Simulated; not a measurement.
**Collinear magnetic orders of GdSi2Os2**

A self-consistent run ends on one state, which hangs on the start. Several orders of GdSi2Os2 are therefore started and their energies compared.

Calculated with an electronic-structure code; PBEsol with U = 7.8 eV on Gd f; plane-wave spin-polarised DFT, collinear, default PAW files, self-consistent single point.

In doubt: warnings of the run leave room for a lower electronic state (steps 3, 5), so energies may not be the lowest and differences between runs may mislead; couplings from runs with rigid moments are approximate, which bears on exchange couplings and what follows from them.

## 1. The structure

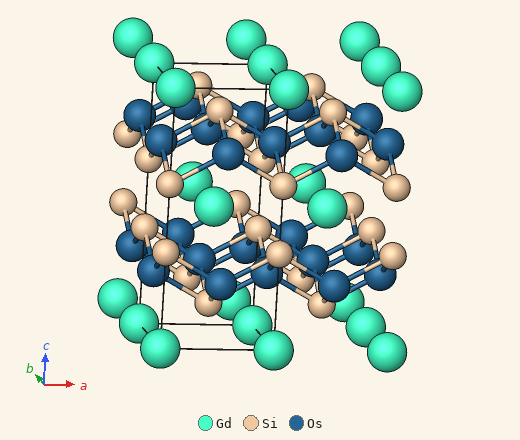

Start, viewed slightly off an axis; gadolinium teal, silicon light orange, osmium blue. 2×2×1 cells are drawn. This picture shows the conventional cell, with its axes. Some periodic images of atoms are drawn too.

## 2. Order 1, typed as ferro +

A self-consistent run from these starting moments shows which magnetic state they lead to.

All moments start parallel, the simplest order.

Input file input.yaml:

```yaml
crystal:
  lattice:
    - [-2.0908691846, 2.0908691846, 4.8300593166]
    - [2.0908691846, -2.0908691846, 4.8300593166]
    - [2.0908691846, 2.0908691846, -4.8300593166]
  atoms:
    - { symbol: Gd, position: [0.0, 0.0, 0.0], spin: 7.0 }
    - { symbol: Si, position: [0.63106548, 0.63106548, 0.0] }
    - { symbol: Si, position: [0.36893452, 0.36893452, 0.0] }
    - { symbol: Os, position: [0.75, 0.25, 0.5] }
    - { symbol: Os, position: [0.25, 0.75, 0.5] }
magnetization:
  spin_polarized: true
kpoints:
  mp_grid: { grid: [16, 16, 16] }
hamiltonian:
  xc: pbesol
  hubbard:
    sites: [{ species: Gd, l: f, u_eff: 7.8 }]
    projectors: ortho-atomic
scf:
  occupations: { method: fermi_dirac, width: 0.1 }
checkpoint:
  write: ground.run
  compress: false
  write_wavefunctions: false
  write_every: 100000
```

Started as:

```bash
dft run input.yaml --threads 4 --pin off --max-ram 8192MiB --backend cpu --events-out ev --progress --plain --runs-dir out
```

Numbers of over 12 decimals in the logs are rounded to 6 here.

Log:

```text
Engine: dft, aarch64-unknown-linux-gnu
Pseudopotentials: kind: paw
Pseudopotential: Gd, paw, valence charge 18, recommended cutoff 420 eV (normal), Gd.paw
Pseudopotential: Si, paw, valence charge 4, recommended cutoff 420 eV (normal), Si.paw
Pseudopotential: Os, paw, valence charge 16, recommended cutoff 420 eV (normal), Os.paw
Functional definition: PBEsol
  exchange = pbesol_x
  correlation = pbesol_c
Crystal: 5 atoms, lattice volume = 84.463 Å³
Basis set: ecut = 420 eV, 1653 PW (Γ)
Bands: 39, of which v1, the nominal top of the filled ones, is band 29 counted from 1 (28 counted from 0)
Symmetry: 16 space group operations
Space group: I4/mmm (ITA 139), of the structure as read, at distance tolerance 4.4e-5 Å
Magnetic group: BNS 139.531 (UNI 1191), of the structure as read, at distance tolerance 4.4e-5 Å
k-points: 349 of 4096
Non-local potential: Gd, projectors of the file, l = 0: 3, l = 1: 2, l = 2: 2, l = 3: 3
Non-local potential: Si, projectors of the file, l = 0: 2, l = 1: 2, l = 2: 2
Non-local potential: Os, projectors of the file, l = 0: 3, l = 1: 2, l = 2: 2, l = 3: 1
PAW form: soft (Blöchl's): semilocal exchange-correlation on the pseudo side does not see the compensation charge
PAW frozen core: Gd, regenerated for the run's functional, and the local potential with it (the file was generated under x = pbe(κ = 0.804, μ = 0.219515), c = pbe(β = 0.066725))
PAW frozen core: Si, regenerated for the run's functional, and the local potential with it (the file was generated under x = pbe(κ = 0.804, μ = 0.219515), c = pbe(β = 0.066725))
PAW frozen core: Os, regenerated for the run's functional, and the local potential with it (the file was generated under x = pbe(κ = 0.804, μ = 0.219515), c = pbe(β = 0.066725))
PAW one-centre angular grid: Gd, 590 points (default); XC on 64 Gauss nodes
PAW one-centre angular grid: Si, 110 points (default); XC on 64 Gauss nodes
PAW one-centre angular grid: Os, 590 points (default); XC on 64 Gauss nodes
Initial density: superposition of atomic densities (chi_scale 0.1, normalization cell, long waves kept (reshape's long-wave potential 0.00 eV rms))
Starting moments: Σ|m| = 7 μB on 1 of 5 sites
Initial wavefunctions: pseudopotential atomic-orbital guess
Functional: x = pbesol(κ = 0.804, μ = 0.123457), c = pbesol(β = 0.046)
SCF iter   1: F=—  HF=-32976.210773 eV  |F-HF|=—  |Δ(HF+E_count)|=         —  Δρ=4.23e-2 (↑3.44e-2 ↓4.23e-2)  dr2=3.65e0  dr2_m=3.41e-1  M=7.128 μB ∫|m|=7.217 μB  β_m=0.30  ethr=3.10e-3  ⟨swp⟩=6.0  Hψ=103609  notcnv=0
Mixer restart at iter 1: flushing history
preconditioner: auto → Kerker (q_TF=auto, 2.563 Å⁻¹)  [metal: Δε(μ)=0.002 eV  Ē_g=9.986 eV  σ=0.100 eV  W_gap=0.00  n_scr=30 (ndim 8)  ℏωp=25.6 eV  f_vac=0.000  D(μ)=3.02/eV (n_scr^D=30)]
spin=Collinear: Kerker preconditioning applied to the charge; magnetization (m = ρ↑ − ρ↓) channel mixes plain (no charge-response kernel on spin).
SCF iter   2: F=—  HF=-32975.959079 eV  |F-HF|=—  |Δ(HF+E_count)|=   2.52e-1  Δρ=3.05e-2 (↑2.09e-2 ↓3.05e-2)  dr2=9.66e-1  dr2_m=2.26e-1  M=7.173 μB ∫|m|=7.257 μB  β_m=0.56  ethr=3.10e-3  ⟨swp⟩=2.8  Hψ=44972  notcnv=0  defer=18
SCF iter   3: F=—  HF=-32976.478859 eV  |F-HF|=—  |Δ(HF+E_count)|=   5.20e-1  Δρ=8.94e-3 (↑6.33e-3 ↓8.94e-3)  dr2=1.11e-1  dr2_m=2.17e-2  M=7.191 μB ∫|m|=7.304 μB  β_m=0.74  ethr=1.67e-3  ⟨swp⟩=2.6  Hψ=48310  notcnv=0  defer=22
SCF iter   4: F=—  HF=-32976.493771 eV  |F-HF|=—  |Δ(HF+E_count)|=   1.49e-2  Δρ=3.40e-3 (↑3.40e-3 ↓1.06e-3)  dr2=1.80e-2  dr2_m=1.72e-3  M=7.179 μB ∫|m|=7.310 μB  β_m=0.60  ethr=1.91e-4  ⟨swp⟩=2.6  Hψ=55254  notcnv=0  defer=397
SCF iter   5: F=—  HF=-32976.482376 eV  |F-HF|=—  |Δ(HF+E_count)|=   1.14e-2  Δρ=1.09e-3 (↑1.09e-3 ↓9.13e-4)  dr2=5.28e-3  dr2_m=4.08e-5  M=7.182 μB ∫|m|=7.315 μB  β_m=0.80  ethr=3.10e-5  ⟨swp⟩=2.5  Hψ=47964  notcnv=0  defer=484
SCF iter   6: F=—  HF=-32976.481455 eV  |F-HF|=—  |Δ(HF+E_count)|=   9.21e-4  Δρ=3.13e-4 (↑2.16e-4 ↓3.13e-4)  dr2=1.76e-4  dr2_m=2.93e-6  M=7.181 μB ∫|m|=7.320 μB  β_m=0.90  ethr=9.11e-6  ⟨swp⟩=2.0  Hψ=49762  notcnv=0  defer=480
SCF iter   7: F=—  HF=-32976.481475 eV  |F-HF|=—  |Δ(HF+E_count)|=   1.95e-5  Δρ=5.55e-5 (↑5.35e-5 ↓5.55e-5)  dr2=1.24e-5  dr2_m=5.41e-7  M=7.181 μB ∫|m|=7.320 μB  β_m=0.95  ethr=3.04e-7  ⟨swp⟩=2.4  Hψ=41595  notcnv=0  defer=466
SCF iter   8: F=—  HF=-32976.481482 eV  |F-HF|=—  |Δ(HF+E_count)|=   6.64e-6  Δρ=1.45e-5 (↑1.30e-5 ↓1.45e-5)  dr2=1.35e-6  dr2_m=1.82e-9  M=7.181 μB ∫|m|=7.320 μB  β_m=0.98  ethr=2.14e-8  ⟨swp⟩=2.1  Hψ=44105  notcnv=0  defer=464
SCF iter   9: F=—  HF=-32976.481482 eV  |F-HF|=—  |Δ(HF+E_count)|=   6.16e-8  Δρ=4.53e-6 (↑4.14e-6 ↓4.53e-6)  dr2=1.25e-7  dr2_m=1.13e-9  M=7.181 μB ∫|m|=7.320 μB  β_m=0.99  ethr=2.33e-9  ⟨swp⟩=2.0  Hψ=42760  notcnv=0  defer=464
SCF iter  10: F=-32976.481482 eV  HF=-32976.481482 eV  |F-HF|=7.42e-10  |Δ(HF+E_count)|=   2.39e-8  Δρ=9.57e-7 (↑9.57e-7 ↓9.28e-7)  dr2=3.36e-9  dr2_m=5.20e-11  M=7.181 μB ∫|m|=7.320 μB  ethr=1.72e-10  ⟨swp⟩=1.6  Hψ=68394  notcnv=0
SCF 1 converged in 10 iterations: F = -32976.481482 eV  dr2 = 3.36e-9
  greatest PAW one-centre occupation: 1.000 electrons in one spin orbital (limit 2), on the Os atom at site 4 (counted from 0), in its partial waves of l = 0
SCF converged after 10 iterations
Magnetization: 7.1808 μB (32.5904 up, 25.4096 down)
Absolute magnetization: 7.3204 μB (∫|ρ↑−ρ↓|, with the PAW one-centre terms)
Spin contamination: 0.0878 ħ² per cell (⟨S²⟩ above its minimum at these occupations)
Per-site moments (μB) at R_I (Å): [(7.099849, 1.317684), (-0.00590553, 0.984118), (-0.00590553, 0.984118), (-0.020764, 0.984118), (-0.020764, 0.984118)]
Free energy (F): -32976.481482 eV
Harris-Foulkes:  -32976.481482 eV  (|F-HF|=7.42e-10)
Internal energy: -32976.395058 eV  (E = F + TS)
E sigma→0 (E₀):  -32976.438270 eV
Entropy (-TS):   -0.086424 eV (-17.285 meV/atom)
Fermi energy:    16.371291 eV
--- Per-component energies (eV) ---
  E_band       = -304.847687
  E_kinetic    = 1623.425460
  E_local      = -4701.504348  (includes V_loc(G=0)·N_el)
  E_nonlocal   = 340.896927
  E_hartree    = 1957.332342
  E_xc         = -877.321905
  E_vxc        = -921.147743  (∫ρ·V_xc dr)
  E_hubbard    = 0.118487  (on-site DFT+U / exact-exchange correction)
  E_vhub       = -27.129214  (the Hubbard potential's part of the band-sum identity)
  E_paw        = -25103.573809  (= ΣΔE_a)
  E_vpaw       = -534.052144  (= ΣTr[D̂ρ^β])
  E_aug_tail   = -0.000149  (compensation charges beyond the density's cutoff)
  E_ewald      = -6216.988222
  E_core_change = 1.220158  (= ΣΔE_core)
  E_smearing   = -0.086424  (= −TS)
  E_closure    = 0.000000  (closes the sum)
  Σ components = -32976.481482   (vs F -32976.481482, Δ=0.00e0)
Occupation matrices written to <dir>
```

Run time: 40 s. Hardware: 4 threads of Arm Neoverse V2, shared host; peak memory 2 GiB; 2.5 min of CPU time.

Site moment by atom:

| atom | site moment (μB) |
| --- | --- |
| Gd1 | 7.10 |
| Si2 | -0.01 |
| Si3 | -0.01 |
| Os4 | -0.02 |
| Os5 | -0.02 |

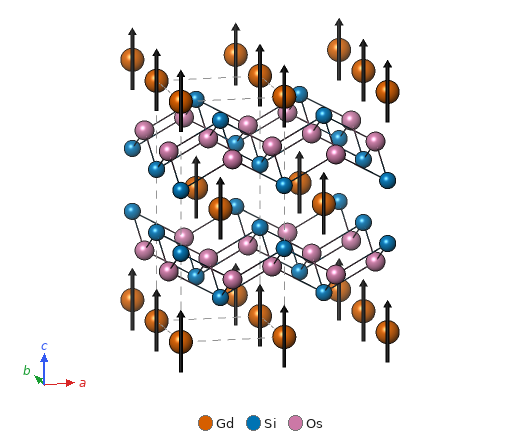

Site moment as arrows, the longest 7.10 μB. Up and down stand for the sign. Arrows give size and sign along the axis of quantisation, drawn up and down the page. 2×2×1 conventional cells are drawn. Some periodic images of atoms are drawn too.

The run ends ferromagnetic, with moments up to 7.10 μB.

## 3. Run 2 (antiferro q=(0,0,1/2) +−)

Wavevectors q are in fractions of the reciprocal vectors of the first cell as typed.

Opposed moments come next; the k mesh has the same density, so that energies compare.

The cell is doubled to 10 atoms to hold this order.

input.yaml, the sections that differ from step 2:

```yaml
crystal:
  lattice:
    - [-2.0908691846, 2.0908691846, 4.8300593166]
    - [2.0908691846, -2.0908691846, 4.8300593166]
    - [4.1817383692, 4.1817383692, -9.6601186332]
  atoms:
    - { symbol: Gd, position: [0.0, 0.0, 0.0], spin: 7.0 }
    - { symbol: Gd, position: [0.0, 0.0, 0.5], spin: -7.0 }
    - { symbol: Si, position: [0.63106548, 0.63106548, 0.0] }
    - { symbol: Si, position: [0.63106548, 0.63106548, 0.5] }
    - { symbol: Si, position: [0.36893452, 0.36893452, 0.0] }
    - { symbol: Si, position: [0.36893452, 0.36893452, 0.5] }
    - { symbol: Os, position: [0.75, 0.25, 0.25] }
    - { symbol: Os, position: [0.75, 0.25, 0.75] }
    - { symbol: Os, position: [0.25, 0.75, 0.25] }
    - { symbol: Os, position: [0.25, 0.75, 0.75] }
kpoints:
  mp_grid: { grid: [16, 16, 8] }
# magnetization, hamiltonian, scf, checkpoint: as in step 2
```

Log:

```text
[...]
Crystal: 10 atoms, lattice volume = 168.926 Å³
Basis set: ecut = 420 eV, 3295 PW (Γ)
Bands: 78, of which v1, the nominal top of the filled ones, is band 58 counted from 1 (57 counted from 0)
Symmetry: 8 space group operations
[...]
k-points: 333 of 2048
[...]
Starting moments: Σ|m| = 14 μB on 2 of 10 sites
Starting magnetic order: antiferromagnet; a translation exchanges its spin sublattices: spin-degenerate at every k-point
[...]
SCF iter   1: F=—  HF=-65952.413439 eV  |F-HF|=—  |Δ(HF+E_count)|=         —  Δρ=3.87e-2 (↑3.87e-2 ↓3.87e-2)  dr2=7.36e0  dr2_m=6.88e-1  M=0.000 μB ∫|m|=14.397 μB  β_m=0.30  ethr=3.10e-3  ⟨swp⟩=5.6  Hψ=99148  notcnv=0  defer=440
[...]
SCF iter  10: F=-65952.955609 eV  HF=-65952.955609 eV  |F-HF|=2.71e-9  |Δ(HF+E_count)|=   5.60e-8  Δρ=9.75e-7 (↑9.75e-7 ↓9.75e-7)  dr2=7.93e-9  dr2_m=1.52e-10  M=0.000 μB ∫|m|=14.493 μB  ethr=8.62e-11  ⟨swp⟩=2.1  Hψ=68932  notcnv=0
SCF 1 converged in 10 iterations: F = -65952.955609 eV  dr2 = 7.93e-9
[...]
WARN: an SCF from ferromagnetic starting moments (-7.00, -7.00, 0.00, 0.00, 0.00, 0.00, 0.00, 0.00, 0.00, 0.00 Bohr magnetons, atom by atom) was not made, by what the run has read of turns of its moments that order reads lower: the deck asks for what bars it, or types moments that do (magnetization.spin_polarized, in the input reference, names some of the keys), or the run goes by scf.lower_state_search: light, the default, which as a rule tries one only behind a close that has lost an order of both signs, or on which an open d or half-filled 4f shell of a PAW file has lost a moment that was set nearer to Hund's than to what is left; [rest of the remark cut]
SCF converged after 10 iterations
Magnetization: 0.0000 μB (58.0000 up, 58.0000 down)
Absolute magnetization: 14.4962 μB (∫|ρ↑−ρ↓|, with the PAW one-centre terms)
[...]
Per-site moments (μB) at R_I (Å): [(7.086261, 1.317684), (-7.086261, 1.317684), (-0.000703846, 0.984118), (0.000703846, 0.984118), (-0.000703846, 0.984118), (0.000703846, 0.984118), (1.6639596965852227e-16, 0.984118), (-3.45203566032721e-16, 0.984118), (-2.0589688131513863e-16, 0.984118), (-1.1894446926928712e-17, 0.984118)]
Free energy (F): -65952.955609 eV
[...]
Internal energy: -65952.779962 eV  (E = F + TS)
E sigma→0 (E₀):  -65952.867785 eV
Entropy (-TS):   -0.175647 eV (-17.565 meV/atom)
Fermi energy:    16.363220 eV
[...]
Occupation matrices written to <dir>
```

It took 1.8 min on 4 threads; peak memory 6 GiB; 6.9 min of CPU time.

Site moment by atom:

| atom | site moment (μB) |
| --- | --- |
| Gd1 | 7.09 |
| Gd2 | -7.09 |
| Si3 | 0.00 |
| Si4 | 0.00 |
| Si5 | 0.00 |
| Si6 | 0.00 |
| Os7 | 0.00 |
| Os8 | 0.00 |
| Os9 | 0.00 |
| Os10 | 0.00 |

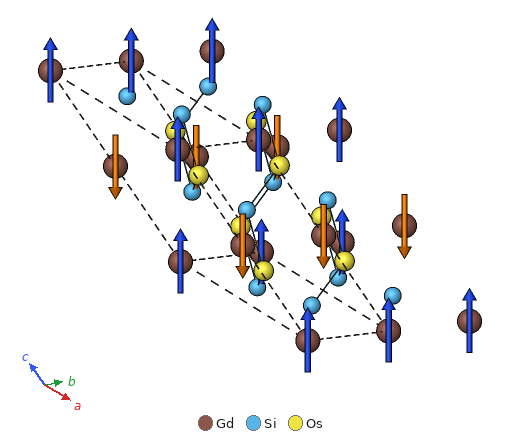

Site moment as arrows, the longest 7.09 μB. Up and down stand for the sign. Arrows give size and sign along the axis of quantisation, drawn up and down the page. The two directions have two colours. 1×2×1 cells are drawn. Some periodic images of atoms are drawn too.

The run ends antiferromagnetic, with moments up to 7.09 μB, 0.735 meV an atom above the first run in free energy.

## 4. Run 3 (antiferro q=(0,1/2,0) +−)

The cell is doubled to 10 atoms to hold this order.

This run holds the same structure in another cell (b 5.663 → 11.327 Å, c 11.327 → 5.663 Å).

input.yaml, the sections that differ from step 3:

```yaml
crystal:
  lattice:
    - [-2.0908691846, 2.0908691846, 4.8300593166]
    - [4.1817383692, -4.1817383692, 9.6601186332]
    - [2.0908691846, 2.0908691846, -4.8300593166]
  atoms:
    - { symbol: Gd, position: [0.0, 0.0, 0.0], spin: 7.0 }
    - { symbol: Gd, position: [0.0, 0.5, 0.0], spin: -7.0 }
    - { symbol: Si, position: [0.63106548, 0.31553274, 0.0] }
    - { symbol: Si, position: [0.63106548, 0.81553274, 0.0] }
    - { symbol: Si, position: [0.36893452, 0.18446726, 0.0] }
    - { symbol: Si, position: [0.36893452, 0.68446726, 0.0] }
    - { symbol: Os, position: [0.75, 0.125, 0.5] }
    - { symbol: Os, position: [0.75, 0.625, 0.5] }
    - { symbol: Os, position: [0.25, 0.375, 0.5] }
    - { symbol: Os, position: [0.25, 0.875, 0.5] }
kpoints:
  mp_grid: { grid: [16, 8, 16] }
# magnetization, hamiltonian, scf, checkpoint: as in step 3
```

Log:

```text
[... 8 set-up lines as in the run before ...]
Error: memory limit exceeded: the `scf loop` phase needs 9.00 GiB against the run's memory maximum of 8.00 GiB; largest carriers: wavefunctions 4.25 GiB, hubbard atomic tables 2.45 GiB, open shells' solve in a pass 0.64 GiB, open shells' way back 0.62 GiB, unmodelled-tail allowance 0.36 GiB; wavefunction blocks cannot be spilled: the DFT+U terms tabulate every k-point at once
with nothing else changed it takes a maximum of at least 9.00 GiB, with nothing to spare, and 9.90 GiB leaves up to a tenth: --max-ram 9.90GiB where that set the maximum, else more of the term that did, and with no share typed, where 9.90 GiB is over 0.88 of the host's memory or its container's limit, a share of 0.88 or more that holds the maximum too (--max-ram-frac F), where one does; The budget is ten elevenths of [...]
```

Elapsed: 7.8 s, on 4 threads; peak memory 2.9 GiB.

The program refused the input before any cycle.

The program's message: “Error: memory limit exceeded: the `scf loop` phase needs 9.00 GiB against the run's memory maximum of 8.00 GiB; largest carriers: wavefunctions 4.25 GiB, hubbard atomic tables 2.45 GiB, open shells' s …”

The program's reason: memory limit exceeded: the `scf loop` phase needs 9.00 GiB against the run's memory maximum of 8.00 GiB.

## 5. Order 4, typed as antiferro q=(1/2,1/2,1/2) +−

A self-consistent run from these starting moments shows which magnetic state they lead to.

This order needs a doubled cell of 10 atoms.

This run holds the same structure in another cell (a 5.663 → 11.327 Å, b 5.663 → 9.660 Å, c 11.327 → 4.182 Å, α 136.7 → 90.0°, β 136.7 → 68.3°, γ 62.9 → 31.5°).

input.yaml, the sections that differ from step 4:

```yaml
crystal:
  lattice:
    - [-4.1817383692, 4.1817383692, 9.6601186332]
    - [0.0, 0.0, 9.6601186332]
    - [0.0, 4.1817383692, 0.0]
  atoms:
    - { symbol: Gd, position: [0.0, 0.0, 0.0], spin: 7.0 }
    - { symbol: Gd, position: [0.5, 0.0, 0.0], spin: -7.0 }
    - { symbol: Si, position: [0.0, 0.63106548, 0.0] }
    - { symbol: Si, position: [0.5, 0.63106548, 0.0] }
    - { symbol: Si, position: [0.0, 0.36893452, 0.0] }
    - { symbol: Si, position: [0.5, 0.36893452, 0.0] }
    - { symbol: Os, position: [0.0, 0.25, 0.5] }
    - { symbol: Os, position: [0.5, 0.25, 0.5] }
    - { symbol: Os, position: [0.5, 0.75, 0.5] }
    - { symbol: Os, position: [0.0, 0.75, 0.5] }
kpoints:
  mp_grid: { grid: [8, 16, 16] }
# magnetization, hamiltonian, scf, checkpoint: as in step 4
```

Log:

```text
[...]
Free energy (F): -65952.948681 eV
[...]
Internal energy: -65952.773024 eV  (E = F + TS)
E sigma→0 (E₀):  -65952.860853 eV
Entropy (-TS):   -0.175657 eV (-17.566 meV/atom)
Fermi energy:    16.363677 eV
[...]
Occupation matrices written to <dir>
[key lines of the parts left out:]
SCF converged after 10 iterations
Magnetization: 0.0000 μB (58.0000 up, 58.0000 down)
```

It took 79 s on 4 threads; peak memory 4 GiB; 5.1 min of CPU time.

The run ends antiferromagnetic, with moments up to 7.07 μB, 1.43 meV an atom above the first run in free energy.

## 6. Ranking

Lowest of the starts tried; no proof of the ground state. Ranking, by row:

| typed order | final state | order kept | energy over the lowest (meV an atom) | energy (meV a magnetic atom) | largest moment (μB) | net moment (μB a cell) | atoms |
| --- | --- | --- | --- | --- | --- | --- | --- |
| ferro + | ferromagnetic | yes | 0 | 0 | 7.1 | 7.181 | 5 |
| antiferro q=(0,0,1/2) +- | antiferromagnetic | yes | 0.735 | 3.677 | 7.086 | 0 | 10 |
| antiferro q=(1/2,1/2,1/2) +- | antiferromagnetic | yes | 1.428 | 7.141 | 7.074 | 0 | 10 |

## 7. Check by the couplings

Couplings from a run on the lowest state (rigid moments), the nearest shells, then any above a tenth of the largest J:

| pair | distance (Å) | mean J (meV) | range within the shell (meV) |
| --- | --- | --- | --- |
| Gd–Gd | 4.18 | 0.0197 | 0 |
| Gd–Gd | 5.66 | 0.427 | 0 |
| Gd–Gd | 5.91 | -0.0530 | 0 |
| Gd–Gd | 8.19 | 0.0238 | 0 |
| Gd–Gd | 8.36 | 0.00108 | 0 |
| Gd–Gd | 9.35 | -0.00726 | 0 |
| Gd–Gd | 9.66 | 0.0739 | 0 |
| Gd–Gd | 10.10 | -0.0114 | 0 |

With E = −Σ J e·e over ordered pairs, summed pair by pair out to 11.70 Å, the orders cost (meV a magnetic atom):

| typed order | self-consistent | from the couplings |
| --- | --- | --- |
| ferro + | 0.0 | 0.0 |
| antiferro q=(0,0,1/2) +- | 3.7 | 3.6 |
| antiferro q=(1/2,1/2,1/2) +- | 7.1 | 7.1 |

## 8. What came out

```yaml
lowest_state_found: ferromagnetic (typed ferro +)
largest_site_moment_in_that_state: 7.10 μB
net_moment_a_cell_in_that_state: 7.18 μB
next_state: antiferromagnetic, 3.68 meV a magnetic atom higher
```

What this shows: Of the runs that finished, the ferromagnetic state from the start «ferro +» lies lowest, with moments up to 7.10 μB, 3.7 meV a magnetic atom below the next, an antiferromagnetic state. The moments on Gd change by no more than 1 % between the orders, so they keep their size. A coupling run on the lowest state with moments reads a negative rotation (-0.42 meV a cell at q = (0.06, -0.06, 0.12) of its cell, a point of a coarse mesh), so another order, collinear or not, may lie lower; for orders in the ranking the self-consistent energies outweigh this reading. The couplings rank the orders as the self-consistent runs do; the largest miss is 0.0728 meV, on an order at 3.68 meV. Not in the ranking, since the run did not finish: «antiferro q=(0,1/2,0) +−». These are free energies at a smearing of 0.1 eV; extrapolated to zero width the step to the next state is 4.38 meV a magnetic atom.

To bear in mind: Only free energies at a smearing of 0.1 eV are compared; with states at the Fermi level the differences shift at zero width. Only 3 distinct end states were reached, which is no proof of the ground state: further patterns and wavevectors are not in the ranking. The cell is a computed entry of a database, at its computed volume; whether it is the phase that this substance takes at low temperature was not checked, so the results belong to this structure alone. The 4f shell is half filled, so it carries no orbital moment to first order.

[Logs and program files are shortened in this print: banners, set-up blocks, solver, clock and traceback lines can be left out without a mark of their own.]

[Logs are printed without paths, hosts, clocks, repeated set-up lines and the standing remarks that a program may print on its own settings, such as how far it seeks lower states.]

[Hosts, paths, dates, database ids (printed as entryN), source tags and the programs' standing remarks are cut or masked in the printed files.]

[Where a cell is said to come from a database of computed structures, the database is the Materials Project.]
